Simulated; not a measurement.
# Thermal expansion of AgCl

Chlorargyrite (AgCl) in the cubic space group Fm3̄m; a = 5.354 Å. Computed with LDA phonons from the program in the quasi-harmonic approximation.

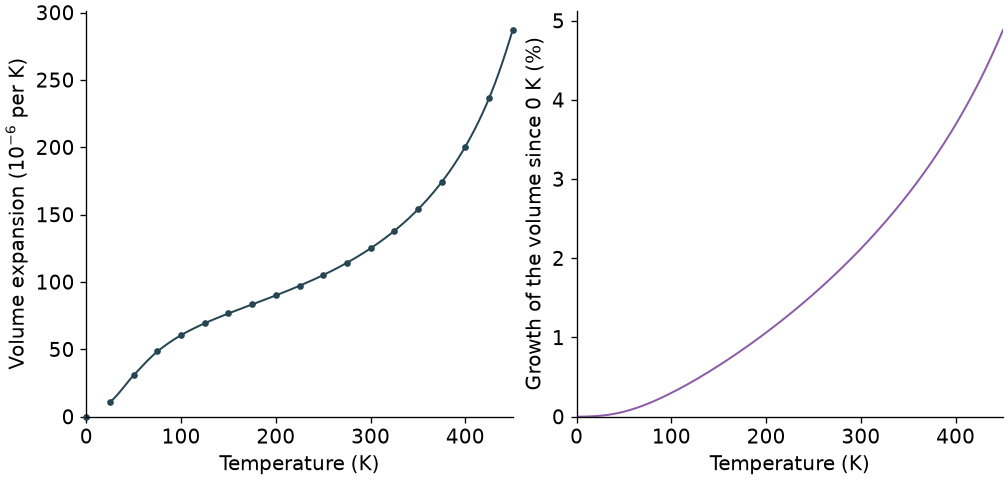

At 300 K the volume grows by 125.0 × 10⁻⁶ per kelvin, which is 41.7 × 10⁻⁶ for a length. From 0 to 450 K the volume grows by 4.88 % in all. These are quasi-harmonic values: phonons at several volumes, no other anharmonic effects.

Measured cost: 61 s on 4 threads of Intel Xeon Platinum 8488C (Sapphire Rapids), shared host (DFPT phonons, LDA, AgCl, 2 atoms, k-mesh 8×8×8, cutoff 420 eV, q-mesh 4×4×4).
